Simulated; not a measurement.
**Single-point calculation, with input and output: TaCuN2 (part 1 of 3)**

The run: single-point calculation of TaCuN2 (8 atoms in the cell). Method and program: DFT r2SCAN+U, scalar-relativistic, plane waves, PAW, Ueff = 3 eV on Ta atom 1 d; Ueff = 3 eV on Cu atom 2 d; Ueff = 3 eV on Ta atom 5 d; Ueff = 3 eV on Cu atom 6 d, spin-polarised.

The structure derives from an entry of the Crystallography Open Database. It belongs to a series of runs on one base structure; here: random orbitals: random, high filling. Figures and captions count atoms from 1; the log counts them from 0 in places.

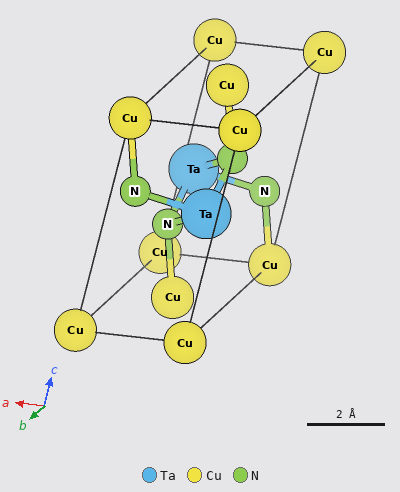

Fig. 1: The structure (ball-and-stick view of the reduced cell, seen at an oblique angle). An atom can appear more than once, as a periodic image. Near neighbours in the periodic cell (some may lie outside the picture): Ta has 6 N at 1.99 Å; Cu has 2 N at 2.08 Å; N has 1 Cu at 2.08 Å and 3 Ta at 1.99 Å.

Input:
```yaml
crystal:
  lattice:
    - [1.56800068, 0.90528562, 5.81266905]
    - [-1.56800068, 0.90528562, 5.81266905]
    - [0.0, -3.62114246, 11.6253381]
  atoms:
    - { symbol: Ta, position: [0.5, 0.5, 0.25], spin: 1.0 }
    - { symbol: Cu, position: [0.0, 0.0, 0.0], spin: 1.0 }
    - { symbol: "N", position: [0.119, 0.119, 0.0595] }
    - { symbol: "N", position: [0.881, 0.881, 0.4405] }
    - { symbol: Ta, position: [0.5, 0.5, 0.75], spin: -1.0 }
    - { symbol: Cu, position: [0.0, 0.0, 0.5], spin: -1.0 }
    - { symbol: "N", position: [0.119, 0.119, 0.5595] }
    - { symbol: "N", position: [0.881, 0.881, 0.9405] }
basis:
  ecutwfc: 500
  ecutrho_ratio: 4
kpoints:
  mp_grid: { grid: [7, 7, 4] }
hamiltonian:
  xc: r2scan
  hubbard:
    sites:
      - { site: 0, l: d, u_eff: 3.0, starting_ns: [{ spin: up, occupation_matrix: s0up }, { spin: down, occupation_matrix: s0down }] }
      - { site: 1, l: d, u_eff: 3.0, starting_ns: [{ spin: up, occupation_matrix: s1up }, { spin: down, occupation_matrix: s1down }] }
      - { site: 4, l: d, u_eff: 3.0, starting_ns: [{ spin: up, occupation_matrix: s4up }, { spin: down, occupation_matrix: s4down }] }
      - { site: 5, l: d, u_eff: 3.0, starting_ns: [{ spin: up, occupation_matrix: s5up }, { spin: down, occupation_matrix: s5down }] }
    occupation_matrices:
      s0up:
        matrix:
          - [0.37538, -0.16895, -0.40781, -0.00583, -0.12817]
          - [-0.16895, 0.10032, 0.19388, 0.00277, 0.06093]
          - [-0.40781, 0.19388, 0.48798, 0.00669, 0.14708]
          - [-0.00583, 0.00277, 0.00669, 0.0201, 0.0021]
          - [-0.12817, 0.06093, 0.14708, 0.0021, 0.06622]
      s0down:
        matrix:
          - [0.02, 0.0, 0.0, 0.0, 0.0]
          - [0.0, 0.02, 0.0, 0.0, 0.0]
          - [0.0, 0.0, 0.02, 0.0, 0.0]
          - [0.0, 0.0, 0.0, 0.02, 0.0]
          - [0.0, 0.0, 0.0, 0.0, 0.02]
      s1up:
        matrix:
          - [0.97, 0.0, 0.0, 0.0, 0.0]
          - [0.0, 0.97, 0.0, 0.0, 0.0]
          - [0.0, 0.0, 0.97, 0.0, 0.0]
          - [0.0, 0.0, 0.0, 0.97, 0.0]
          - [0.0, 0.0, 0.0, 0.0, 0.97]
      s1down:
        matrix:
          - [0.93932, -0.11763, 0.05967, 0.01875, 0.10228]
          - [-0.11763, 0.5191, 0.22872, 0.07188, 0.39208]
          - [0.05967, 0.22872, 0.85398, -0.03646, -0.19888]
          - [0.01875, 0.07188, -0.03646, 0.95854, -0.06251]
          - [0.10228, 0.39208, -0.19888, -0.06251, 0.62906]
      s4up:
        matrix:
          - [0.02, 0.0, 0.0, 0.0, 0.0]
          - [0.0, 0.02, 0.0, 0.0, 0.0]
          - [0.0, 0.0, 0.02, 0.0, 0.0]
          - [0.0, 0.0, 0.0, 0.02, 0.0]
          - [0.0, 0.0, 0.0, 0.0, 0.02]
      s4down:
        matrix:
          - [0.11179, 0.1895, -0.13028, 0.03553, -0.15693]
          - [0.1895, 0.41123, -0.26897, 0.07336, -0.32399]
          - [-0.13028, -0.26897, 0.20492, -0.05043, 0.22274]
          - [0.03553, 0.07336, -0.05043, 0.03375, -0.06075]
          - [-0.15693, -0.32399, 0.22274, -0.06075, 0.2883]
      s5up:
        matrix:
          - [0.53085, 0.22603, -0.41332, -0.04521, -0.01937]
          - [0.22603, 0.85366, 0.21274, 0.02327, 0.00997]
          - [-0.41332, 0.21274, 0.581, -0.04255, -0.01823]
          - [-0.04521, 0.02327, -0.04255, 0.96535, -0.00199]
          - [-0.01937, 0.00997, -0.01823, -0.00199, 0.96915]
      s5down:
        matrix:
          - [0.97, 0.0, 0.0, 0.0, 0.0]
          - [0.0, 0.97, 0.0, 0.0, 0.0]
          - [0.0, 0.0, 0.97, 0.0, 0.0]
          - [0.0, 0.0, 0.0, 0.97, 0.0]
          - [0.0, 0.0, 0.0, 0.0, 0.97]
    ns_hold: { iters: 5 }
scf:
  occupations: { method: gaussian, width: 0.05 }
  lower_state_search: "off"
  max_iter: 150
output:
  forces: true
  stress: true
  eigenvalues: true
  populations: true
  hubbard:
    sites:
      - { site: 0, l: d }
      - { site: 1, l: d }
      - { site: 4, l: d }
      - { site: 5, l: d }
  write_density: true
  write_potential: true
  elf: true
  volumetric_format: npy
magnetization:
  spin_polarized: true
```

Run as:
```bash
dft run input.yaml --threads 8 --pin off --max-ram 12288MiB --backend cpu --events-out ev --progress --plain --runs-dir out
```

Log:
```
Warning: crystal.symmetry: narrowed to the stabiliser of the occupation matrices — unitary ops 2 → 1, anti-unitary 2 → 0; lowered by the specified shells (site 0, l: d), (site 1, l: d), (site 4, l: d), (site 5, l: d); largest admitted image defect 4.4e-16, smallest excluded 4.7e-1 — at a splitting's scale: the group the occupation matrices' own texture admits
basis.fft_grid_basis auto: the FFT boxes are laid along the combinations [[1, -1, 0], [0, 1, 0], [-1, -1, 1]] of the cell's own vectors, 3.136, 6.088 and 5.432 Å long. The dense box has 24×45×40 points. Along the cell's own vectors, as sized, it would have 45×45×90, 4.22 times as many. Of the 2 symmetry operations that the crystal satisfies within crystal.symmetry.tolerance (time reversal apart; of a slab, those that keep its plane) the dense box along the cell's own vectors carries 2, and the one as laid loses 1 of those. basis.fft_grid_basis: typed keeps the cell's own vectors: state it where this run's energies or levels are differenced outside the engine with another run's, or held beside a run that keeps those vectors. Those combinations have planes normal to reciprocal vector 3, as the cell's own vectors have. Each planar average written beside output.write_density, output.write_potential has a row for each plane of the box: 40. The volumetric files lie along those combinations, not along the cell's own vectors: a cube or XSF file states them, and fields.json those of NumPy files.
Ta: projections on atomic orbitals take those of the free atom [Kr 4d10 4f14] 5s2 5p6 5d3 6s2, of charge +0.00 (hamiltonian.pseudopotentials.projection_atoms); the dataset's partial waves leave at most 6.0e-5 of an orbital's norm unspanned inside its sphere
Cu: projections on atomic orbitals take those of the free atom [Ne] 3s2 3p6 3d10 4s1, of charge +0.00 (hamiltonian.pseudopotentials.projection_atoms); the dataset's partial waves leave at most 2.0e-6 of an orbital's norm unspanned inside its sphere
N: projections on atomic orbitals take those of the free atom [He] 2s2 2p3, of charge +0.00 (hamiltonian.pseudopotentials.projection_atoms); the dataset's partial waves leave at most 9.3e-9 of an orbital's norm unspanned inside its sphere
Engine: dft, aarch64-unknown-linux-gnu
Pseudopotentials: kind: paw
Pseudopotential: Ta, paw, valence charge 13, recommended cutoff 500 eV (meta_gga), Ta.paw
Pseudopotential: Cu, paw, valence charge 19, recommended cutoff 500 eV (meta_gga), Cu.paw
Pseudopotential: N, paw, valence charge 5, recommended cutoff 500 eV (meta_gga), N.paw
Functional definition: r2SCAN
  parameter k0 = 0.174
  parameter k1 = 0.065
  parameter a1 = 4.9479
  exchange = r2scan_x(k0 = k0, k1 = k1, a1 = a1)
  correlation = r2scan_c
Crystal: 8 atoms, lattice volume = 99.012 Å³
Basis set: ecut = 500 eV, 2509 PW (Γ), FFT grids on a1−a2, a2, −a1−a2+a3, exchange–correlation on 96×180×160 points (64 copies of the dense FFT grid, shifted against one another)
Bands: 53, of which v1, the nominal top of the filled ones, is band 42 counted from 1 (41 counted from 0)
Symmetry: 1 space group operations
k-points: 99 of 196 (time reversal used)
Non-local potential: Ta, projectors of the file, l = 0: 3, l = 1: 2, l = 2: 2, l = 3: 1
Non-local potential: Cu, projectors of the file, l = 0: 3, l = 1: 2, l = 2: 3, l = 3: 1
Non-local potential: N, projectors of the file, l = 0: 2, l = 1: 2, l = 2: 1
PAW form: soft (Blöchl's): semilocal exchange-correlation on the pseudo side does not see the compensation charge
PAW frozen core: Ta, regenerated for the run's functional (the file was generated under x = pbe(κ = 0.804, μ = 0.2195149727645171), c = pbe(β = 0.06672455060314922))
PAW frozen core: Cu, regenerated for the run's functional (the file was generated under x = pbe(κ = 0.804, μ = 0.2195149727645171), c = pbe(β = 0.06672455060314922))
PAW frozen core: N, regenerated for the run's functional (the file was generated under x = pbe(κ = 0.804, μ = 0.2195149727645171), c = pbe(β = 0.06672455060314922))
PAW one-centre angular grid: Ta, 590 points (default); XC on 160 Gauss nodes
PAW one-centre angular grid: Cu, 590 points (default); XC on 160 Gauss nodes
PAW one-centre angular grid: N, 302 points (default); XC on 160 Gauss nodes
Initial density: superposition of atomic densities (chi_scale 0.1, normalization cell, long waves kept (reshape's long-wave potential 0.09 eV rms))
Starting moments: Σ|m| = 4 μB on 4 of 8 sites
Initial wavefunctions: pseudopotential atomic-orbital guess
Functional: x = r2scan, c = r2scan; τ floored in thin density (d = 2e-4 eV/Å³)
```

Run time: the run behind this (8 atoms in its input) took 1.8 min on 8 threads of Arm Neoverse V1, with a peak memory of 1.6 GiB. The host was shared, so the time is rough. The program was a development build.
